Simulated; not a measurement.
# V_Li in LiMgVO4 (Cmcm), charge 0

Aim: the structure, spin and electronic states of V_Li in LiMgVO4 (Cmcm) with charge 0. The model is a cell of 56 host atoms with 1 Li taken out.

Method: plane-wave PAW DFT, PBEsol; relaxation and single points of a defect supercell.

## 1. Set-up

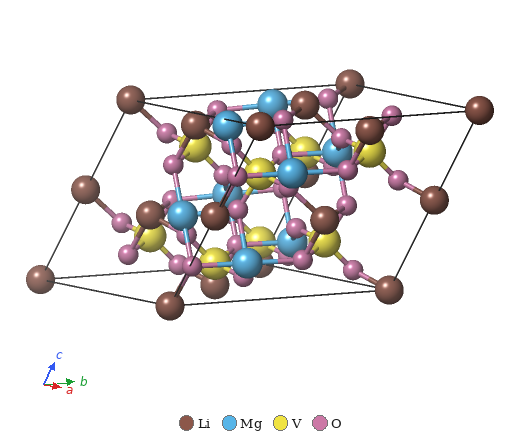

The cell as given, slightly off an axis (lithium brown, magnesium blue, vanadium yellow, oxygen pink). Bonds to atoms that aren't drawn are left out. Some periodic images of atoms are drawn too.

The cell holds 55 atoms: 7 Li, 8 Mg, 8 V and 32 O. Its edges and angles: a = 10.594 Å, b = 8.385 Å, c = 10.248 Å, α = 68.5°, β = 47.4°, γ = 64.1°. It derives from LiMgVO4 (space group Cmcm). Nearest the centre at fractional (0.544, 0.706, 0.294): O24 at 1.93 Å, O54 at 1.93 Å, O51 at 2.08 Å, O30 at 2.08 Å, V22 at 2.64 Å, O50 at 3.08 Å, O28 at 3.08 Å, V18 at 3.12 Å.

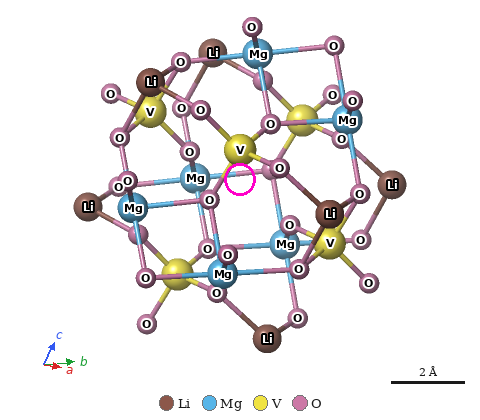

The atoms within 5 Å of the centre. A ring marks the centre wherever it is empty.

Known beforehand: the electronic dielectric constant, (3.63, 3.69, 3.60), and the static one, (12.15, 8.58, 7.38), from a response run on this crystal (DFPT, PBEsol) at that run's own cell.

The cell's shortest repeat is 8.4 Å.

The total moment is held at 1 μB.

## 2. Relaxing the atoms, PBEsol

Each atom starts 0.05 Å or so off its site in a random direction: a symmetric start keeps its symmetry, and would miss off-centre moves and Jahn–Teller distortions. Forces are taken at one point at (¼, ¼, ¼). The electron count is odd, so at least one spin is unpaired; this run locks the moment at 1 μB.

Contents of q0_M1.relax/input.yaml:

```yaml
crystal:
  lattice:
    - [0.0, 8.5717248, 6.22503206]
    - [5.61714234, 0.0, 6.22503206]
    - [5.61714234, 8.5717248, 0.0]
  atoms:
    - { symbol: Li, position: [0.4561773, 0.2938227, 0.2061773] }
    - { symbol: Li, position: [0.4561773, 0.2938227, 0.7061773] }
    - { symbol: Li, position: [0.9561773, 0.7938227, 0.2061773] }
    - { symbol: Li, position: [0.9561773, 0.7938227, 0.7061773] }
    - { symbol: Li, position: [0.0438227, 0.2061773, 0.2938227] }
    - { symbol: Li, position: [0.0438227, 0.2061773, 0.7938227] }
    - { symbol: Li, position: [0.5438227, 0.7061773, 0.7938227] }
    - { symbol: Mg, position: [0.0, 0.5, 0.0] }
    - { symbol: Mg, position: [0.0, 0.5, 0.5] }
    - { symbol: Mg, position: [0.5, 0.0, 0.0] }
    - { symbol: Mg, position: [0.5, 0.0, 0.5] }
    - { symbol: Mg, position: [0.25, 0.75, 0.25] }
    - { symbol: Mg, position: [0.25, 0.75, 0.75] }
    - { symbol: Mg, position: [0.75, 0.25, 0.25] }
    - { symbol: Mg, position: [0.75, 0.25, 0.75] }
    - { symbol: V, position: [0.30234376, 0.44765624, 0.05234376] }
    - { symbol: V, position: [0.30234376, 0.44765624, 0.55234376] }
    - { symbol: V, position: [0.80234376, 0.94765624, 0.05234376] }
    - { symbol: V, position: [0.80234376, 0.94765624, 0.55234376] }
    - { symbol: V, position: [0.19765624, 0.05234376, 0.44765624] }
    - { symbol: V, position: [0.19765624, 0.05234376, 0.94765624] }
    - { symbol: V, position: [0.69765624, 0.55234376, 0.44765624] }
    - { symbol: V, position: [0.69765624, 0.55234376, 0.94765624] }
    - { symbol: O, position: [0.35567399, 0.61446977, 0.38553023] }
    - { symbol: O, position: [0.35567399, 0.61446977, 0.88553023] }
    - { symbol: O, position: [0.85567399, 0.11446977, 0.38553023] }
    - { symbol: O, position: [0.85567399, 0.11446977, 0.88553023] }
    - { symbol: O, position: [0.25754378, 0.99245622, 0.26235582] }
    - { symbol: O, position: [0.25754378, 0.99245622, 0.76235582] }
    - { symbol: O, position: [0.75754378, 0.49245622, 0.26235582] }
    - { symbol: O, position: [0.75754378, 0.49245622, 0.76235582] }
    - { symbol: O, position: [0.24245622, 0.50754378, 0.23764418] }
    - { symbol: O, position: [0.24245622, 0.50754378, 0.73764418] }
    - { symbol: O, position: [0.74245622, 0.00754378, 0.23764418] }
    - { symbol: O, position: [0.74245622, 0.00754378, 0.73764418] }
    - { symbol: O, position: [0.36446977, 0.10567399, 0.39432601] }
    - { symbol: O, position: [0.36446977, 0.10567399, 0.89432601] }
    - { symbol: O, position: [0.86446977, 0.60567399, 0.39432601] }
    - { symbol: O, position: [0.86446977, 0.60567399, 0.89432601] }
    - { symbol: O, position: [0.14432601, 0.88553023, 0.11446977] }
    - { symbol: O, position: [0.14432601, 0.88553023, 0.61446977] }
    - { symbol: O, position: [0.64432601, 0.38553023, 0.11446977] }
    - { symbol: O, position: [0.64432601, 0.38553023, 0.61446977] }
    - { symbol: O, position: [0.48764418, 0.26235582, 0.49245622] }
    - { symbol: O, position: [0.48764418, 0.26235582, 0.99245622] }
    - { symbol: O, position: [0.98764418, 0.76235582, 0.49245622] }
    - { symbol: O, position: [0.98764418, 0.76235582, 0.99245622] }
    - { symbol: O, position: [0.01235582, 0.23764418, 0.00754378] }
    - { symbol: O, position: [0.01235582, 0.23764418, 0.50754378] }
    - { symbol: O, position: [0.51235582, 0.73764418, 0.00754378] }
    - { symbol: O, position: [0.51235582, 0.73764418, 0.50754378] }
    - { symbol: O, position: [0.13553023, 0.39432601, 0.10567399] }
    - { symbol: O, position: [0.13553023, 0.39432601, 0.60567399] }
    - { symbol: O, position: [0.63553023, 0.89432601, 0.10567399] }
    - { symbol: O, position: [0.63553023, 0.89432601, 0.60567399] }
  host:
    repeats: [1, 1, 1]
    atoms:
      - { symbol: Li, position: [0.4561773, 0.2938227, 0.2061773] }
      - { symbol: Li, position: [0.4561773, 0.2938227, 0.7061773] }
      # ... 54 more atoms of the perfect host
basis:
  ecutwfc: 420
  xc_grid: 2
hamiltonian:
  xc: pbesol
kpoints:
  mp_grid: { grid: [1, 1, 1], shift: [0.25, 0.25, 0.25] }
magnetization:
  spin_polarized: true
  initial_magnetization: 1
  spin_locking: { lock_magnetization: hard }
scf:
  occupations: { method: fixed }
  max_iter: 80
output:
  forces: true
  charged_corrections:
    epsilon: [3.63, 3.69, 3.6]
    static_epsilon: [12.15, 8.58, 7.38]
    defect_position: [0.543823, 0.706177, 0.293823]
relax:
  f_tol: 0.02
  max_steps: 80
  random_displacement: { amplitude: 0.05, seed: 5105 }
checkpoint:
  write: "../q0_M1.relax.run"
  compress: false
  write_wavefunctions: true
  write_every: 100000
```

Launch:

```bash
$ dft run input.yaml --threads 4 --pin off --max-ram 7536MiB --backend cpu --events-out ev --progress --plain --runs-dir out
```

Numbers of over 12 decimals in the logs are rounded to 6 here.

Log:

```text
[... repeated set-up lines and file paths are left out, and long positions are rounded to six places ...]
Engine: dft, aarch64-unknown-linux-gnu
Pseudopotentials: kind: paw
Pseudopotential: Li, paw, valence charge 3, recommended cutoff 420 eV (normal), Li.paw
Pseudopotential: Mg, paw, valence charge 10, recommended cutoff 420 eV (normal), Mg.paw
Pseudopotential: V, paw, valence charge 13, recommended cutoff 420 eV (normal), V.paw
Pseudopotential: O, paw, valence charge 6, recommended cutoff 420 eV (normal), O.paw
Functional definition: PBEsol
  exchange = pbesol_x
  correlation = pbesol_c
Crystal: 55 atoms, lattice volume = 599.453 Å³
Basis set: ecut = 420 eV, 11639 PW (Γ), exchange–correlation on 144×120×144 points (8 copies of the dense FFT grid, shifted against one another)
Bands: 254, of which v1, the nominal top of the filled ones, is band 199 counted from 1 (198 counted from 0)
Symmetry: 1 space group operations
k-points: 1
Non-local potential: Li, projectors of the file, l = 0: 3, l = 1: 2, l = 2: 1
Non-local potential: Mg, projectors of the file, l = 0: 3, l = 1: 2, l = 2: 1
Non-local potential: V, projectors of the file, l = 0: 3, l = 1: 2, l = 2: 3, l = 3: 1
Non-local potential: O, projectors of the file, l = 0: 2, l = 1: 2, l = 2: 1
PAW form: soft (Blöchl's): semilocal exchange-correlation on the pseudo side does not see the compensation charge
PAW frozen core: Mg, regenerated for the run's functional, and the local potential with it (the file was generated under x = pbe(κ = 0.804, μ = 0.219515), c = pbe(β = 0.066725))
PAW frozen core: V, regenerated for the run's functional, and the local potential with it (the file was generated under x = pbe(κ = 0.804, μ = 0.219515), c = pbe(β = 0.066725))
PAW frozen core: O, regenerated for the run's functional, and the local potential with it (the file was generated under x = pbe(κ = 0.804, μ = 0.219515), c = pbe(β = 0.066725))
PAW one-centre angular grid: Li, 110 points (default); XC on 64 Gauss nodes
PAW one-centre angular grid: Mg, 110 points (default); XC on 64 Gauss nodes
PAW one-centre angular grid: V, 590 points (default); XC on 64 Gauss nodes
PAW one-centre angular grid: O, 110 points (default); XC on 64 Gauss nodes
Initial density: superposition of atomic densities (chi_scale 0.1, normalization cell, long waves kept (reshape's long-wave potential 0.17 eV rms))
Starting moments: Σ|m| = 1 μB on 55 of 55 sites
Initial wavefunctions: pseudopotential atomic-orbital guess
Functional: x = pbesol(κ = 0.804, μ = 0.123457), c = pbesol(β = 0.046)
SCF iter   1: F=—  HF=-57812.181371 eV  |F-HF|=—  |Δ(HF+E_count)|=         —  Δρ=5.32e-2 (↑4.70e-2 ↓5.32e-2)  dr2=7.46e1  dr2_m=5.03e-1  M=1.000 μB ∫|m|=1.049 μB  β_m=0.30  ethr=3.10e-3  ⟨swp⟩=4.0  Hψ=1293  notcnv=0  defer=100
preconditioner: auto → Resta (q_TF=auto, 2.547 Å⁻¹)  ε∞=5.8  [insulator: Δε(μ)=0.237 eV  Ē_g=11.080 eV  n_scr=174 (ndim 8)  ℏωp=24.2 eV  f_vac=0.002  ε∞_Penn≈5.8]
spin=Collinear: Resta preconditioning applied to the charge; magnetization (m = ρ↑ − ρ↓) channel mixes plain (no charge-response kernel on spin).
SCF iter   2: F=—  HF=-57804.963967 eV  |F-HF|=—  |Δ(HF+E_count)|=    7.22e0  Δρ=3.10e-2 (↑2.95e-2 ↓3.10e-2)  dr2=1.84e1  dr2_m=1.76e-1  M=1.000 μB ∫|m|=1.078 μB  β_m=0.30  ethr=3.10e-3  ⟨swp⟩=3.0  Hψ=915  notcnv=0  defer=103
SCF iter   3: F=—  HF=-57802.947310 eV  |F-HF|=—  |Δ(HF+E_count)|=    2.02e0  Δρ=2.30e-2 (↑1.79e-2 ↓2.30e-2)  dr2=8.77e0  dr2_m=2.76e-1  M=1.000 μB ∫|m|=1.119 μB  β_m=0.44  ethr=3.10e-3  ⟨swp⟩=2.0  Hψ=734  notcnv=0  defer=102
SCF iter   4: F=—  HF=-57803.231006 eV  |F-HF|=—  |Δ(HF+E_count)|=   2.84e-1  Δρ=2.91e-2 (↑1.59e-2 ↓2.91e-2)  dr2=1.31e1  dr2_m=4.88e-1  M=1.000 μB ∫|m|=1.202 μB  β_m=0.37  ethr=2.21e-3  ⟨swp⟩=3.0  Hψ=644  notcnv=0  defer=103
SCF iter   5: F=—  HF=-57801.939934 eV  |F-HF|=—  |Δ(HF+E_count)|=    1.29e0  Δρ=1.62e-2 (↑5.79e-3 ↓1.62e-2)  dr2=2.88e0  dr2_m=2.55e-1  M=1.000 μB ∫|m|=1.220 μB  β_m=0.41  ethr=2.21e-3  ⟨swp⟩=2.0  Hψ=547  notcnv=0  defer=102
SCF iter   6: F=—  HF=-57801.736898 eV  |F-HF|=—  |Δ(HF+E_count)|=   2.03e-1  Δρ=1.27e-2 (↑3.48e-3 ↓1.27e-2)  dr2=1.52e0  dr2_m=2.00e-1  M=1.000 μB ∫|m|=1.222 μB  β_m=0.50  ethr=7.25e-4  ⟨swp⟩=2.0  Hψ=449  notcnv=0  defer=104
SCF iter   7: F=—  HF=-57801.724230 eV  |F-HF|=—  |Δ(HF+E_count)|=   1.27e-2  Δρ=7.71e-3 (↑2.08e-3 ↓7.71e-3)  dr2=6.17e-1  dr2_m=6.98e-2  M=1.000 μB ∫|m|=1.261 μB  β_m=0.47  ethr=3.82e-4  ⟨swp⟩=2.5  Hψ=536  notcnv=0  defer=105
SCF iter   8: F=—  HF=-57801.713295 eV  |F-HF|=—  |Δ(HF+E_count)|=   1.09e-2  Δρ=3.31e-3 (↑1.27e-3 ↓3.31e-3)  dr2=1.21e-1  dr2_m=1.10e-2  M=1.000 μB ∫|m|=1.257 μB  β_m=0.52  ethr=1.55e-4  ⟨swp⟩=2.5  Hψ=470  notcnv=0  defer=106
SCF iter   9: F=—  HF=-57801.718901 eV  |F-HF|=—  |Δ(HF+E_count)|=   5.61e-3  Δρ=1.86e-3 (↑1.21e-3 ↓1.86e-3)  dr2=5.65e-2  dr2_m=1.71e-3  M=1.000 μB ∫|m|=1.261 μB  β_m=0.44  ethr=3.06e-5  ⟨swp⟩=2.0  Hψ=572  notcnv=0  defer=106
SCF iter  10: F=—  HF=-57801.717521 eV  |F-HF|=—  |Δ(HF+E_count)|=   1.38e-3  Δρ=2.33e-3 (↑3.57e-4 ↓2.33e-3)  dr2=4.91e-2  dr2_m=7.20e-3  M=1.000 μB ∫|m|=1.262 μB  β_m=0.46  ethr=1.42e-5  ⟨swp⟩=2.0  Hψ=589  notcnv=0  defer=107
SCF iter  11: F=—  HF=-57801.718550 eV  |F-HF|=—  |Δ(HF+E_count)|=   1.03e-3  Δρ=2.32e-3 (↑3.84e-4 ↓2.32e-3)  dr2=4.64e-2  dr2_m=6.89e-3  M=1.000 μB ∫|m|=1.277 μB  β_m=0.36  ethr=1.24e-5  ⟨swp⟩=2.0  Hψ=468  notcnv=0  defer=107
SCF iter  12: F=—  HF=-57801.717942 eV  |F-HF|=—  |Δ(HF+E_count)|=   6.08e-4  Δρ=1.35e-3 (↑1.90e-4 ↓1.35e-3)  dr2=1.53e-2  dr2_m=2.37e-3  M=1.000 μB ∫|m|=1.275 μB  β_m=0.46  ethr=1.17e-5  ⟨swp⟩=2.0  Hψ=411  notcnv=0  defer=107
SCF iter  13: F=—  HF=-57801.717992 eV  |F-HF|=—  |Δ(HF+E_count)|=   5.04e-5  Δρ=4.21e-4 (↑1.06e-4 ↓4.21e-4)  dr2=1.83e-3  dr2_m=2.13e-4  M=1.000 μB ∫|m|=1.274 μB  β_m=0.43  ethr=3.85e-6  ⟨swp⟩=1.0  Hψ=408  notcnv=0  defer=100
SCF iter  14: F=—  HF=-57801.718805 eV  |F-HF|=—  |Δ(HF+E_count)|=   8.13e-4  Δρ=2.22e-4 (↑4.51e-5 ↓2.22e-4)  dr2=4.61e-4  dr2_m=6.18e-5  M=1.000 μB ∫|m|=1.274 μB  β_m=0.39  ethr=4.61e-7  ⟨swp⟩=1.0  Hψ=508  notcnv=0  defer=101
SCF iter  15: F=—  HF=-57801.718811 eV  |F-HF|=—  |Δ(HF+E_count)|=   5.69e-6  Δρ=8.57e-5 (↑3.27e-5 ↓8.57e-5)  dr2=7.97e-5  dr2_m=8.46e-6  M=1.000 μB ∫|m|=1.274 μB  β_m=0.41  ethr=1.16e-7  ⟨swp⟩=1.0  Hψ=408  notcnv=0  defer=101
SCF iter  16: F=—  HF=-57801.718819 eV  |F-HF|=—  |Δ(HF+E_count)|=   8.22e-6  Δρ=5.52e-5 (↑2.64e-5 ↓5.52e-5)  dr2=3.59e-5  dr2_m=2.87e-6  M=1.000 μB ∫|m|=1.274 μB  β_m=0.40  ethr=2.01e-8  ⟨swp⟩=2.0  Hψ=599  notcnv=0  defer=101
[...]
greatest PAW one-centre occupation: 1.000 electrons in one spin orbital (limit 2), on the Mg atom at site 12 (counted from 0), in its partial waves of l = 0
relax step   1: F+E_penalty+E_count = -57801.71882282 eV  Δ(F+E_penalty+E_count) = +0.000e0 eV  max|allowed force component| = 3.056e0 eV/Å  Δτ_max = 0.0000 Å  (18 SCF iters, dr2 threshold 1.00e-5 eV, accepted)
[... the SCF cycles and remarks between the steps are left out from here to the last step ...]
relax step   2: F+E_penalty+E_count = -57802.82469382 eV  Δ(F+E_penalty+E_count) = -1.106e0 eV  max|allowed force component| = 1.484e0 eV/Å  Δτ_max = 0.0815 Å  (13 SCF iters, dr2 threshold 1.00e-4 eV, accepted)
relax step   3: F+E_penalty+E_count = -57803.02773697 eV  Δ(F+E_penalty+E_count) = -2.030e-1 eV  max|allowed force component| = 9.319e-1 eV/Å  Δτ_max = 0.1266 Å  (14 SCF iters, dr2 threshold 1.00e-4 eV, accepted)
relax step   4: F+E_penalty+E_count = -57803.18065687 eV  Δ(F+E_penalty+E_count) = -1.529e-1 eV  max|allowed force component| = 5.594e-1 eV/Å  Δτ_max = 0.1795 Å  (13 SCF iters, dr2 threshold 1.00e-4 eV, accepted)
relax step   5: F+E_penalty+E_count = -57803.22734701 eV  Δ(F+E_penalty+E_count) = -4.669e-2 eV  max|allowed force component| = 2.160e-1 eV/Å  Δτ_max = 0.1306 Å  (11 SCF iters, dr2 threshold 1.00e-4 eV, accepted)
relax step   6: F+E_penalty+E_count = -57803.23151306 eV  Δ(F+E_penalty+E_count) = -4.166e-3 eV  max|allowed force component| = 8.044e-2 eV/Å  Δτ_max = 0.0116 Å  (10 SCF iters, dr2 threshold 6.96e-6 eV, accepted)
relax step   7: F+E_penalty+E_count = -57803.23151712 eV  Δ(F+E_penalty+E_count) = -4.061e-6 eV  max|allowed force component| = 8.471e-2 eV/Å  Δτ_max = 0.0082 Å  (10 SCF iters, dr2 threshold 8.97e-7 eV, accepted)
relax step   8: F+E_penalty+E_count = -57803.23240139 eV  Δ(F+E_penalty+E_count) = -8.843e-4 eV  max|allowed force component| = 5.626e-3 eV/Å  Δτ_max = 0.0070 Å  (10 SCF iters, dr2 threshold 9.95e-7 eV, accepted)
iter 1 solved again at ethr=1.10e-11 eV; its pass at ethr=3.10e-3 eV (dr2=4.35e-8 eV) is discarded
SCF iter   1: F=—  HF=-57803.232401 eV  |F-HF|=—  |Δ(HF+E_count)|=         —  Δρ=1.52e-6 (↑1.30e-6 ↓1.52e-6)  dr2=4.35e-8  dr2_m=1.31e-9  M=1.000 μB ∫|m|=1.282 μB  β_m=0.30  ethr=1.10e-11  ⟨swp⟩=1.0  Hψ=1190  notcnv=0  defer=91
iter 2 did not close the SCF: its close was put off for a magnetic moment that had not settled (scf_convergence_deferred on its scf_iter line)
SCF iter   2: F=-57803.232401 eV  HF=-57803.232401 eV  |F-HF|=4.95e-9  |Δ(HF+E_count)|=   3.13e-9  Δρ=1.07e-6 (↑8.55e-7 ↓1.07e-6)  dr2=1.83e-8  dr2_m=8.88e-10  M=1.000 μB ∫|m|=1.282 μB  β_m=0.35  ethr=1.10e-11  ⟨swp⟩=2.0  Hψ=909  notcnv=0
iter 3 did not close the SCF: its close was put off for a magnetic moment that had not settled (scf_convergence_deferred on its scf_iter line)
SCF iter   3: F=-57803.232401 eV  HF=-57803.232401 eV  |F-HF|=7.28e-10  |Δ(HF+E_count)|=   3.81e-9  Δρ=9.32e-7 (↑6.48e-7 ↓9.32e-7)  dr2=1.44e-8  dr2_m=7.41e-10  M=1.000 μB ∫|m|=1.282 μB  β_m=0.51  ethr=4.62e-12  ⟨swp⟩=1.0  Hψ=987  notcnv=0
iter 4 did not close the SCF: its close was put off for a magnetic moment that had not settled (scf_convergence_deferred on its scf_iter line)
SCF iter   4: F=-57803.232401 eV  HF=-57803.232401 eV  |F-HF|=3.09e-8  |Δ(HF+E_count)|=   6.78e-9  Δρ=1.92e-6 (↑5.38e-7 ↓1.92e-6)  dr2=3.93e-8  dr2_m=3.94e-9  M=1.000 μB ∫|m|=1.282 μB  β_m=0.39  ethr=3.62e-12  ⟨swp⟩=1.0  Hψ=1130  notcnv=0  recentre
SCF iter   5: F=-57803.232401 eV  HF=-57803.232401 eV  |F-HF|=5.46e-10  |Δ(HF+E_count)|=  3.86e-10  Δρ=2.72e-7 (↑1.85e-7 ↓2.72e-7)  dr2=1.17e-9  dr2_m=4.81e-11  M=1.000 μB ∫|m|=1.282 μB  ethr=3.62e-12  ⟨swp⟩=1.0  Hψ=1127  notcnv=0
SCF 9 converged in 5 iterations: F = -57803.232401 eV  dr2 = 1.17e-9
relax step   9: F+E_penalty+E_count = -57803.23240141 eV  Δ(F+E_penalty+E_count) = -2.066e-8 eV  max|allowed force component| = 5.670e-3 eV/Å  Δτ_max = 0.0000 Å  (5 SCF iters, accepted)
NSCF: frozen V_eff on 1 k-points
the band table was solved once a step of the walk had ended and its energy, with any forces and stress, was formed, with the checks that follow a solve (2103 applications of the Hamiltonian). They found nothing against the state; [...]
SCF converged after 5 iterations
Magnetization: 1.0000 μB (199.0000 up, 198.0000 down)
Absolute magnetization: 1.2833 μB (∫|ρ↑−ρ↓|, with the PAW one-centre terms)
Spin contamination: 0.0028 ħ² per cell (⟨S²⟩ above its minimum at these occupations)
Per-site moments (μB) at R_I (Å): [(-0.000118669, 0.789736), (-0.000267043, 0.793581), (-0.000279899, 0.794872), [... 52 left out ...]
Free energy (F): -57803.232401 eV
Harris-Foulkes:  -57803.232401 eV  (|F-HF|=5.46e-10)
Internal energy: -57803.232401 eV  (E = F + TS)
E sigma→0 (E₀):  -57803.232401 eV
Fermi energy:    4.999294 (↑ 4.934724, ↓ 4.999294) eV
--- Per-component energies (eV) ---
  E_band       = -5828.568636
  E_kinetic    = 9063.219157
  E_local      = -36441.680169  (includes V_loc(G=0)·N_el)
  E_nonlocal   = 1686.914132
  E_hartree    = 13777.133970
  E_xc         = -3676.989756
  E_vxc        = -4711.865328  (∫ρ·V_xc dr)
  E_paw        = -15930.011390  (= ΣΔE_a)
  E_vpaw       = -2979.505159  (= ΣTr[D̂ρ^β])
  E_aug_tail   = 0.080982  (compensation charges beyond the density's cutoff)
  E_ewald      = -26284.696872
  E_core_change = 2.797544  (= ΣΔE_core)
  E_smearing   = -0.000000  (= −TS)
  E_closure    = 0.000000  (closes the sum)
  Σ components = -57803.232401   (vs F -57803.232401, Δ=0.00e0)
--- Forces (eV/Å), atoms counted from 1 ---
  atom   1  Li    -0.00043283     0.00068301    -0.00171819
  atom   2  Li     0.00042584    -0.00138354    -0.00562155
  [... 14 atoms left out ...]
  atom  17  V     -0.00055427     0.00379894     0.00058646
  atom  18  V      0.00064912    -0.00024636     0.00351204
  [... 3 atoms left out ...]
  atom  22  V      0.00169779     0.00046309     0.00046626
  [... 1 atom left out ...]
  atom  24  O      0.00092315    -0.00088090    -0.00039070
  [... 3 atoms left out ...]
  atom  28  O     -0.00260144     0.00052228    -0.00013054
  [... 1 atom left out ...]
  atom  30  O     -0.00086903    -0.00063035     0.00098243
  [... 10 atoms left out ...]
  atom  41  O     -0.00126219    -0.00221285    -0.00093005
  [... 8 atoms left out ...]
  atom  50  O      0.00222608    -0.00002571     0.00126816
  atom  51  O     -0.00084353    -0.00036749     0.00213136
  [... 2 atoms left out ...]
  atom  54  O     -0.00353820     0.00138817     0.00439405
  [... 1 atom left out ...]
  max |Σ_I F_I| component: 1.24e-5 eV/Å
--- Band table (eV) ---
  k-point 0 ↑: bands = ["-66.9050", "-66.8856", "-66.8700", "-66.8430", [... 246 left out ...] "14.9230", "15.0009", "15.2479", "15.4676"]
  k-point 0 ↓: bands = ["-66.9053", "-66.8858", "-66.8703", "-66.8431", [... 246 left out ...] "14.9432", "15.0174", "15.2592", "15.4829"]
--- Relaxed structure (9 steps of the walk, 9 accepted, 0 SCFs on fresh bases) ---
  F+E_penalty+E_count = -57803.23240141 eV   max|allowed force component| = 5.670e-3 eV/Å
  atoms:
    - { symbol: Li, position: [0.456234, 0.292421, 0.206485] }
    - { symbol: Li, position: [0.455722, 0.294462, 0.705729] }
    [... 14 atoms left out ...]
    - { symbol: V, position: [0.301680, 0.447432, 0.552609] }
    - { symbol: V, position: [0.803481, 0.949563, 0.050851] }
    [... 3 atoms left out ...]
    - { symbol: V, position: [0.695425, 0.554262, 0.446654] }
    [... 1 atom left out ...]
    - { symbol: O, position: [0.348955, 0.612700, 0.387888] }
    [... 3 atoms left out ...]
    - { symbol: O, position: [0.255151, 0.995791, 0.260814] }
    [... 1 atom left out ...]
    - { symbol: O, position: [0.770327, 0.480109, 0.262137] }
    [... 10 atoms left out ...]
    - { symbol: O, position: [0.142944, 0.884434, 0.615185] }
    [... 8 atoms left out ...]
    - { symbol: O, position: [0.511424, 0.739415, 0.005317] }
    - { symbol: O, position: [0.512499, 0.738204, 0.518082] }
    [... 2 atoms left out ...]
    - { symbol: O, position: [0.639599, 0.903885, 0.097179] }
    [... 1 atom left out ...]
```

Elapsed: 3.1 min, on 4 threads of Arm Neoverse V1, shared host; peak memory 1.9 GiB; 12 min of CPU time.

(Part 1 of 2 ends here.)

[Logs are printed without paths, hosts, clocks, repeated set-up lines and the standing remarks that a program may print on its own settings, such as how far it seeks lower states.]

[Hosts, paths, dates, database ids (printed as entryN), source tags and the programs' standing remarks are cut or masked in the printed files.]

[A defect's name tells the site on which it was built; relaxed atoms can leave that site.]

[For some hosts the program warned that the k-mesh of the response run may be too coarse for force constants and the static dielectric constant; such warnings are not shown here.]
